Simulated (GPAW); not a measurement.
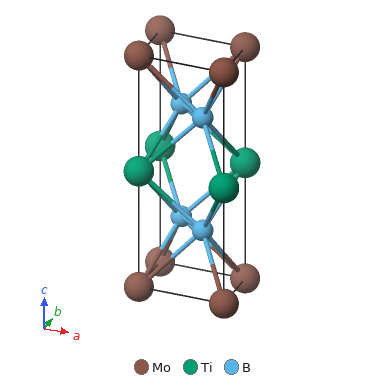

System: TiB₄Mo, space group P6/mmm (No. 191). The picture shows the conventional cell.

Structure:
```yaml
crystal:
  lattice:
    - [3.05314, 0.00000, 0.00000]
    - [-1.52657, 2.64410, 0.00000]
    - [0.00000, 0.00000, 6.45059]
  atoms:
    - { symbol: Mo, position: [0.00000, 0.00000, 0.00000] }
    - { symbol: Ti, position: [0.00000, 0.00000, 0.50000] }
    - { symbol: B, position: [0.66667, 0.33333, 0.25620] }
    - { symbol: B, position: [0.66667, 0.33333, 0.74380] }
    - { symbol: B, position: [0.33333, 0.66667, 0.25620] }
    - { symbol: B, position: [0.33333, 0.66667, 0.74380] }
```

Method: PAW DFT in plane waves, on a grid or in atomic orbitals, no spin polarisation; energies at scaled volumes of the given cell, shape and fractions fixed, counted from the fit's minimum, third-order Birch-Murnaghan fit (GPAW 26.7.0). Level: LDA.

- k mesh: 7×7×3
- occupations: Fermi–Dirac
- smearing width: 0.05 eV
- potentials: GPAW PAW data sets (gpaw data 1.2.1)
- wave cutoff: 800 eV
- program settings: basis pw

Describe the result: the energy and pressure against volume. The volume takes the values 8.1583, 8.3319, 8.5055, 8.6791, 8.8527, 9.0262, 9.1998 Å³/atom.

A third-order Birch–Murnaghan fit gives V0 = 8.30 Å³/atom, B0 = 308 GPa and B′ = 4.0. The energy is 2.30 meV/atom at volume 8.1583 Å³/atom and 79.68 meV/atom at 9.1998 Å³/atom; the lowest computed point is at volume 8.3319 Å³/atom (0.14 meV/atom), in a single well. The pressure falls from 4.99 GPa at volume 8.1583 Å³/atom to −26.33 GPa at 9.1998 Å³/atom, and changes sign near 8.29 Å³/atom.

| volume (Å³/atom) | energy (meV/atom) | pressure (GPa) |
| --- | --- | --- |
| 8.1583 | 2.30 | 4.99 |
| 8.3319 | 0.14 | −1.66 |
| 8.5055 | 4.84 | −7.66 |
| 8.6791 | 15.70 | −13.07 |
| 8.8527 | 32.17 | −17.96 |
| 9.0262 | 53.65 | −22.36 |
| 9.1998 | 79.68 | −26.33 |

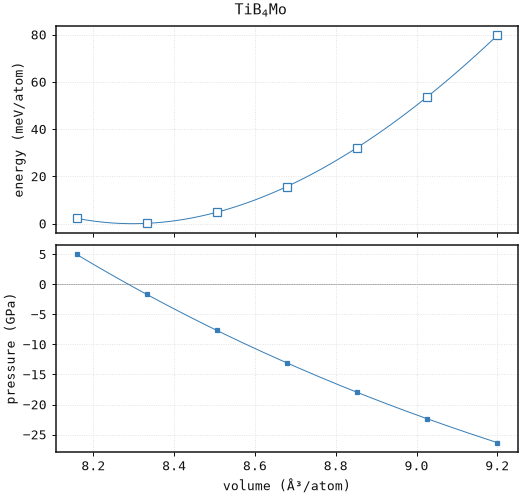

Limits of the calculation: shape and atomic fractions are frozen while scaling, which makes layered, chain and framework solids too stiff.

Run time: the LDA equation of state behind this (6 atoms in its input) needed 3.8 min on one thread of Arm Neoverse V2. The host was shared with other jobs, which can slow a run.
